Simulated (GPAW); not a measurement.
# K2Se (Fm-3m): G0W0 with GPAW, start to end

Aim: the G0W0 gap of K2Se (Fm-3m) on LDA, step by step.

Program: GPAW 26.7.0. Level of theory: LDA and many-body steps on it, plane waves. Results are calculated unless marked as measured.

## (1) The starting structure

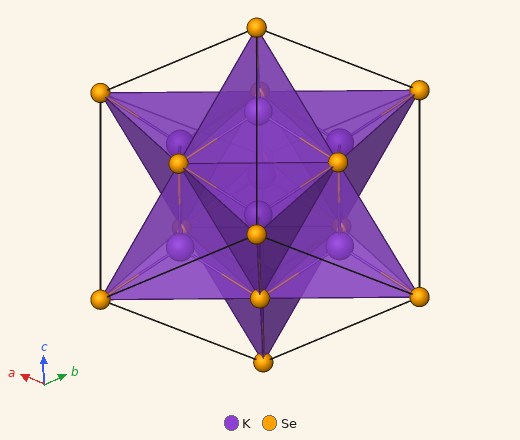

Start, viewed from a free direction; potassium purple, selenium orange. This picture shows the conventional cell, with its axes. Some periodic images of atoms are drawn too.

Coordinates:

```cif
data_structure
_symmetry_space_group_name_H-M 'Fm-3m'
_symmetry_Int_Tables_number 225
_cell_length_a 7.6760
_cell_length_b 7.6760
_cell_length_c 7.6760
_cell_angle_alpha 90.000
_cell_angle_beta 90.000
_cell_angle_gamma 90.000
_cell_volume 452.28
loop_
_atom_site_label
_atom_site_type_symbol
_atom_site_symmetry_multiplicity
_atom_site_Wyckoff_symbol
_atom_site_fract_x
_atom_site_fract_y
_atom_site_fract_z
_atom_site_occupancy
K1 K 8 c 0.25000 0.75000 0.75000 1
Se1 Se 4 a 0.00000 0.00000 0.00000 1
```

The cell and positions come from the Crystallography Open Database and are kept as given unless a step says otherwise.

## (2) Ground state

This step: GPAW 26.7.0; DFT, LDA, plane waves, PAW.

The ground-state density comes first.

run.py

```python
import json
import numpy as np
from gpaw.mpi import world
from ase import Atoms
from gpaw import GPAW, PW, FermiDirac

atoms = Atoms(['K', 'K', 'Se'],
    cell=[[0.0000000000, 3.8380000000, 3.8380000000],
      [3.8380000000, 0.0000000000, 3.8380000000],
      [3.8380000000, 3.8380000000, 0.0000000000]],
    scaled_positions=[[0.2500000000, 0.2500000000, 0.2500000000],
      [0.7500000000, 0.7500000000, 0.7500000000],
      [0.0000000000, 0.0000000000, 0.0000000000]],
    pbc=(True, True, True))
calc = GPAW(mode=PW(450),
    xc='LDA',
    kpts={'size': (6, 6, 6), 'gamma': True},
    occupations=FermiDirac(0.001),
    nbands=-7,
    convergence={'density': 1e-6, 'bands': -3},
    maxiter=100,
    txt='gs.txt')
atoms.calc = calc
res = {'energy': atoms.get_potential_energy()}
kpts = calc.get_ibz_k_points()
res['kpts'] = kpts
res['eigenvalues'] = [calc.get_eigenvalues(kpt=k) for k in range(len(kpts))]
res['n_electrons'] = calc.get_number_of_electrons()
calc.write('gs.gpw')

if world.rank == 0:
    with open('result.json', 'w') as f:
        json.dump(res, f, default=lambda x: x.tolist())
```

On the command line:

```bash
$ mpirun -n 4 gpaw python run.py
```

Numbers of over 12 decimals in the logs are rounded to 6 here.

What it wrote:

```text
__  _  _
 | _ |_)|_||  |
 |__||  | ||/\| - 26.7.0

Input parameters:
  mode=PW(ecut=450.000000),
  convergence={'density': 1e-06, 'bands': -3},
  kpts=MonkhorstPack(size=(6, 6, 6), gamma=True),
  maxiter=100,
  nbands=-7,
  occupations=Occupations(name='fermi-dirac', width=0.001, fixmagmom=False),
  xc=XC(name='LDA')
  [... matrices ...]
Diagonalizing LCAO Hamiltonian
Converting LCAO to pw mode

                         K

             K

       Se

Atoms  # Å, Bohr magnetons
|   | symbol |        x |        y |        z |    initial magnetic moments |
| 0 |      K | 1.919000 | 1.919000 | 1.919000 | ( 0.0000,  0.0000,  0.0000) |
| 1 |      K | 5.757000 | 5.757000 | 5.757000 | ( 0.0000,  0.0000,  0.0000) |
| 2 |     Se | 0.000000 | 0.000000 | 0.000000 | ( 0.0000,  0.0000,  0.0000) |

Unit cell  # Å
| periodic |        x |        y |        z |  lengths |    angles |
|      yes | 0.000000 | 3.838000 | 3.838000 | 5.427752 | 60.000000 |
|      yes | 3.838000 | 0.000000 | 3.838000 | 5.427752 | 60.000000 |
|      yes | 3.838000 | 3.838000 | 0.000000 | 5.427752 | 60.000000 |

Number of symmetries: 48
Symmetry operations  # r_c * U_cc + t_c -> r_c
|    | kind |            matrix            |
|  0 |  σ   |  1, 0, 0,  1, 0,-1,  1,-1, 0 |
|  1 |  C2  |  1, 0, 0,  1,-1, 0,  1, 0,-1 |
|  2 |  E   |  1, 0, 0,  0, 1, 0,  0, 0, 1 |
|  3 |  σ   |  1, 0, 0,  0, 0, 1,  0, 1, 0 |
|  4 |  C4  |  1, 0,-1,  1, 0, 0,  1,-1, 0 |
|  5 |  S6  |  1, 0,-1,  1,-1, 0,  1, 0, 0 |
|  6 |  σ   |  1, 0,-1,  0, 1,-1,  0, 0,-1 |
|  7 |  C3  |  1, 0,-1,  0, 0,-1,  0, 1,-1 |
|  8 |  S6  |  1,-1, 0,  1, 0, 0,  1, 0,-1 |
|  9 |  C4  |  1,-1, 0,  1, 0,-1,  1, 0, 0 |
| 10 |  C3  |  1,-1, 0,  0,-1, 1,  0,-1, 0 |
| 11 |  σ   |  1,-1, 0,  0,-1, 0,  0,-1, 1 |
| 12 |  σ   |  0, 1, 0,  1, 0, 0,  0, 0, 1 |
| 13 |  C4  |  0, 1, 0,  0, 1,-1, -1, 1, 0 |
| 14 |  C3  |  0, 1, 0,  0, 0, 1,  1, 0, 0 |
| 15 |  S6  |  0, 1, 0, -1, 1, 0,  0, 1,-1 |
| 16 |  C2  |  0, 1,-1,  1, 0,-1,  0, 0,-1 |
| 17 |  σ   |  0, 1,-1,  0, 1, 0, -1, 1, 0 |
| 18 |  S4  |  0, 1,-1,  0, 0,-1,  1, 0,-1 |
| 19 |  C4  |  0, 1,-1, -1, 1, 0,  0, 1, 0 |
| 20 |  C3  |  0, 0, 1,  1, 0, 0,  0, 1, 0 |
| 21 |  σ   |  0, 0, 1,  0, 1, 0,  1, 0, 0 |
| 22 |  S6  |  0, 0, 1,  0,-1, 1, -1, 0, 1 |
| 23 |  C4  |  0, 0, 1, -1, 0, 1,  0,-1, 1 |
| 24 |  S4  |  0, 0,-1,  1, 0,-1,  0, 1,-1 |
| 25 |  C3  |  0, 0,-1,  0, 1,-1,  1, 0,-1 |
| 26 |  C2  |  0, 0,-1,  0,-1, 0, -1, 0, 0 |
| 27 |  S6  |  0, 0,-1, -1, 0, 0,  0,-1, 0 |
| 28 |  S4  |  0,-1, 1,  1,-1, 0,  0,-1, 0 |
| 29 |  C4  |  0,-1, 1,  0, 0, 1, -1, 0, 1 |
| 30 |  C2  |  0,-1, 1,  0,-1, 0,  1,-1, 0 |
| 31 |  σ   |  0,-1, 1, -1, 0, 1,  0, 0, 1 |
| 32 |  C3  |  0,-1, 0,  1,-1, 0,  0,-1, 1 |
| 33 |  S6  |  0,-1, 0,  0, 0,-1, -1, 0, 0 |
| 34 |  S4  |  0,-1, 0,  0,-1, 1,  1,-1, 0 |
| 35 |  C2  |  0,-1, 0, -1, 0, 0,  0, 0,-1 |
| 36 |  C2  | -1, 1, 0,  0, 1, 0,  0, 1,-1 |
| 37 |  S6  | -1, 1, 0,  0, 1,-1,  0, 1, 0 |
| 38 |  S4  | -1, 1, 0, -1, 0, 1, -1, 0, 0 |
| 39 |  C3  | -1, 1, 0, -1, 0, 0, -1, 0, 1 |
| 40 |  S6  | -1, 0, 1,  0, 0, 1,  0,-1, 1 |
| 41 |  C2  | -1, 0, 1,  0,-1, 1,  0, 0, 1 |
| 42 |  C3  | -1, 0, 1, -1, 1, 0, -1, 0, 0 |
| 43 |  S4  | -1, 0, 1, -1, 0, 0, -1, 1, 0 |
| 44 |  C2  | -1, 0, 0,  0, 0,-1,  0,-1, 0 |
| 45 |  i   | -1, 0, 0,  0,-1, 0,  0, 0,-1 |
| 46 |  σ   | -1, 0, 0, -1, 1, 0, -1, 0, 1 |
| 47 |  C2  | -1, 0, 0, -1, 0, 1, -1, 1, 0 |

BZ-sampling:
  Number of BZ points: 216
  Number of IBZ points: 16

  Monkhorst-Pack size: [6, 6, 6]
  Monkhorst-Pack shift: [0.083333, 0.083333, 0.083333]

K-points  # in reciprocal-cell coordinates
|     |                                coordinates |     weight |
|   0 | (  0.00000000,   0.00000000,   0.00000000) | 0.00462963 |
|   1 | (  0.16666667,   0.16666667,   0.00000000) | 0.02777778 |
|   2 | (  0.16666667,   0.16666667,   0.16666667) | 0.03703704 |
|   3 | (  0.33333333,   0.16666667,   0.16666667) | 0.05555556 |
|   4 | (  0.33333333,   0.33333333,  -0.33333333) | 0.05555556 |
|   5 | (  0.33333333,   0.33333333,   0.00000000) | 0.02777778 |
|   6 | (  0.33333333,   0.33333333,   0.16666667) | 0.11111111 |
|   7 | (  0.33333333,   0.33333333,   0.33333333) | 0.03703704 |
|   8 | (  0.50000000,   0.33333333,  -0.33333333) | 0.11111111 |
|   9 | (  0.50000000,   0.33333333,  -0.16666667) | 0.05555556 |
| ... |                                            |            |
|  15 | (  0.50000000,   0.50000000,   0.50000000) | 0.01851852 |

Plane wave coefficients: 2475
Cutoff: 450.000000 eV

Spin-components: 1 (collinear spins)
Bands:           19
Projectors:      15
Spin-degeneracy: 2
Datatype:        complex128

  Storage: CPU
  Wave functions: 11_892_480 bytes (2_973_120 per core)
  Projectors: 13_770_240 bytes (3_442_560 per core)
  [... matrices ...]
Parallelization:
  kpt:    4
  domain: 1
  band:   1

Density:
  Valence electrons: 24.0
  Components: 1
  Grid points: [27 27 27]
  Charge: 0.0  # |e|

Potential:
  Grid points: [27 27 27]

species:
  K:
    name:    Potassium
    Z:       19.0
    valence: 9
    core:    10
    charge:  0.0  # [|e|]
    compensation charges:
      type: gauss
      rc: 0.35  # [Å]
      lmax: 2
    cutoffs:
      filter: 1.91  # [Å]
      core: 1.27  # [Å]
    projectors
    | kind |    occ | energy [eV] | rcut [Å] |
    |   3s |  2.000 |     -35.177 |    1.122 |
    |   4s |  1.000 |      -2.428 |    1.122 |
    |   3p |  6.000 |     -18.839 |    1.106 |
    |    p |        |       8.373 |    1.106 |
    |    d |        |       0.000 |    0.937 |

    Using partial waves for K as LCAO basis

  Se:
    name:    Selenium
    Z:       34.0
    valence: 6
    core:    28
    charge:  0.0  # [|e|]
    compensation charges:
      type: gauss
      rc: 0.27  # [Å]
      lmax: 2
    cutoffs:
      filter: 1.77  # [Å]
      core: 2.67  # [Å]
    projectors
    | kind |    occ | energy [eV] | rcut [Å] |
    |   4s |  2.000 |     -17.472 |    0.847 |
    |   4p |  4.000 |      -6.656 |    1.005 |
    |    s |        |       9.739 |    0.847 |
    |    p |        |      20.555 |    1.005 |
    |    d |        |       0.000 |    0.847 |

    Using partial waves for Se as LCAO basis

Reference energy: -98698.513611  # eV

eigensolver:
  PPCG
  Converge bands: -3
  niter=2

density mixing:
  MSR1-Mixer
  Pratt-step length: 0.05
  Maximum mixing coefficient: 0.75
  Old densities: 10
  SVD Regularization: 0.005
  Good broyden scale: 1.0
  Trust region scale: 1.0
  Backstep threshold: 4.0
  History deletion threshold: 6.0
  Fourier metric: weight=20.0, sigma=0.015

occupation numbers:
  Fermi-Dirac:
    width: 0.0010  # eV

poisson solver:
  ecut: 3600.000000  # eV

xc functional:
  name: None

Initialization done in: 1.110 s

convergence criteria:
- Maximum integral of absolute [dens]ity change: 1e-06 electrons / valence electron
- Maximum [total energy] change in last 3 cyles: 0.0005 eV / valence electron
- Maximum integral of absolute [eigenst]ate change: 4e-08 eV^2 / valence electron
maximum number of iterations: 100

SCF iterations
|iter     |     time |      energy | eigst |  dens |
|iter:   1|  |  -11.179951 | +1.24 |       |
|iter:   2|  |  -10.985739 | +0.35 | -1.10 |
|iter:   3|  |  -10.254804 | -0.14 | -1.14 |
|iter:   4|  |  -10.233523 | -0.38 | -1.59 |
|iter:   5|  |  -10.231036 | -0.80 | -1.95 |
|iter:   6|  |  -10.231081c| -1.41 | -2.59 |
|iter:   7|  |  -10.231089c| -1.84 | -3.36 |
|iter:   8|  |  -10.231090c| -1.99 | -3.92 |
|iter:   9|  |  -10.231090c| -2.55 | -4.86 |
|iter:  10|  |  -10.231090c| -3.03 | -5.46 |
|iter:  11|  |  -10.231090c| -3.82 | -5.97 |
|iter:  12|  |  -10.231090c| -4.34 | -6.89c|
|iter:  13|  |  -10.231090c| -4.91 | -7.06c|
|iter:  14|  |  -10.231090c| -5.52 | -7.82c|
|iter:  15|  |  -10.231090c| -6.10 | -8.12c|
|iter:  16|  |  -10.231090c| -6.68 | -8.95c|
|iter:  17|  |  -10.231090c| -7.20 | -9.35c|
|iter:  18|  |  -10.231090c| -7.84c| -9.79c|

Converged in 18 steps
SCF loop duration: 4.210 s (0.234 s/step)
Energy contributions relative to reference atoms: (reference = -98698.513611)
  [... matrices ...]
Energy contributions:
  Kinetic:           0.009952
  Coulomb:           1.854507
  Zero:             -1.341582
  External:          0.000000
  Xc:              -10.753966
  Entropy:          -0.000000
  Spinorbit:         0.000000
  ----------------------------
  Free energy:     -10.231090
  Extrapolated:    -10.231090

dipole moment: (-28.321509, -28.321509, -28.321509)  # |e|*Ang

Fermi level: 1.371
Eigenvalues  # (at kpt = [0.000, 0.000, 0.000])
| band index |      eig [eV] | occ [0-2] |
|          0 |       -28.014 |     2.000 |
|        ... |               |           |
|          4 |       -11.823 |     2.000 |
|          5 |       -11.636 |     2.000 |
|          6 |       -11.636 |     2.000 |
|          7 |       -11.636 |     2.000 |
|          8 |        -9.127 |     2.000 |
|          9 |         0.817 |     2.000 |
|         10 |         0.817 |     2.000 |
|         11 |         0.817 |     2.000 |
|         12 |         2.858 |     0.000 |
|         13 |         6.110 |     0.000 |
|         14 |         6.110 |     0.000 |
|         15 |         8.099 |     0.000 |
|         16 |         8.099 |     0.000 |
|         17 |         8.099 |     0.000 |
|         18 |         8.504 |     0.000 |

Gap: 1.903 eV
Transition (v -> c):
  (s=0, k=12, n=11, [0.50, 0.50, 0.00]) -> (s=0, k=0, n=12, [0.00, 0.00, 0.00])
Direct/indirect transitions are different
Direct gap: 2.040 eV
Transition at: (s=0, k=0, n=11, [0.00, 0.00, 0.00])
# Writing to gs.gpw (mode='')
  [... matrices ...]
```

Elapsed: 6.8 s, on 4 MPI ranks of Intel Xeon 6975P-C (Granite Rapids), shared host; peak memory 0.69 GiB; 27 s of CPU time.

Numbers from this step:

* total energy: -10.23 eV
* gap: 1.903 eV
* k of the valence top: 0.5, 0.5, 0
* k of the conduction bottom: 0, 0, 0
* least direct gap: 2.040 eV

The gap is indirect, with the least direct gap 0.14 eV higher.

## (3) Empty states on the mesh, 2×2×2 mesh, 144 bands

The sums over transitions need many empty states on a uniform mesh; this step solves for them.

run.py

```python
import json
import numpy as np
from gpaw.mpi import world
from gpaw import GPAW

calc = GPAW('gs.gpw').fixed_density(kpts={'size': (2, 2, 2), 'gamma': True},
    nbands=168,
    convergence={'bands': 144},
    txt='nscf.txt')
calc.write('full.gpw', mode='all')
res = {}
kpts = calc.get_ibz_k_points()
res['kpts'] = kpts
res['eigenvalues'] = [calc.get_eigenvalues(kpt=k) for k in range(len(kpts))]
res['n_electrons'] = calc.get_number_of_electrons()

if world.rank == 0:
    with open('result.json', 'w') as f:
        json.dump(res, f, default=lambda x: x.tolist())
```

On the command line:

```bash
$ mpirun -n 4 gpaw python run.py
```

What it wrote:

```text
Diagonalizing LCAO Hamiltonian
Converting LCAO to pw mode
convergence criteria:
- Maximum integral of absolute [eigenst]ate change: 4e-08 eV^2 / valence electron
maximum number of iterations: 100

SCF iterations
|iter     |     time |      energy | eigst |  dens |
|iter:   1|  |             | +4.22 |       |
|iter:   2|  |             | +3.00 |       |
|iter:   3|  |             | +1.84 |       |
[...]
|iter:  11|  |             | -6.18 |       |
|iter:  12|  |             | -6.90 |       |
|iter:  13|  |             | -7.42c|       |
SCF steps: 13
  __  _  _
 | _ |_)|_||  |
 |__||  | ||/\| - 26.7.0

Input parameters:
  mode=PW(ecut=450.000000),
  convergence={'bands': 144},
  gpts=array([27, 27, 27]),
  kpts=MonkhorstPack(size=(2, 2, 2), gamma=True),
  maxiter=100,
  nbands=168,
  occupations=Occupations(name='fermi-dirac', width=0.001, fixmagmom=False),
  parallel={},
  xc=XC(name='LDA')
# Writing to full.gpw (mode='all')
  [... matrices ...]

timing:  # [seconds]
  Total: 0.058  # ━━━━━━━━━━━━━━━━━━━━━━━━━━━━━━━━━━━━━━━━━━━━━━━━━━━━━━━━━━━
```

Wall time 8.7 s (4 MPI ranks); peak memory 0.69 GiB; 34 s of CPU time.

Numbers from this step:

* gap: 1.903 eV
* k of the valence top: 0.5, 0.5, 0
* k of the conduction bottom: 0, 0, 0
* least direct gap: 2.040 eV
* k points computed: 3
* lowest point of the top converged band, above the valence top: 57.8380 eV

On this mesh the gap is 1.903 eV.

(Part 1 of 2 ends here.)

[Paths, hosts, dates, memory and timing lines, banners, echoed tables and standing remarks are left out of the program output.]

[Logs are printed without paths, hosts, clocks, repeated set-up lines and the standing remarks that a program may print on its own settings, such as how far it seeks lower states.]

[Runs of the session that timed out or met a known fault of the program may be left out.]

[Hosts, paths, dates, database ids (printed as entryN), source tags and the programs' standing remarks are cut or masked in the printed files.]
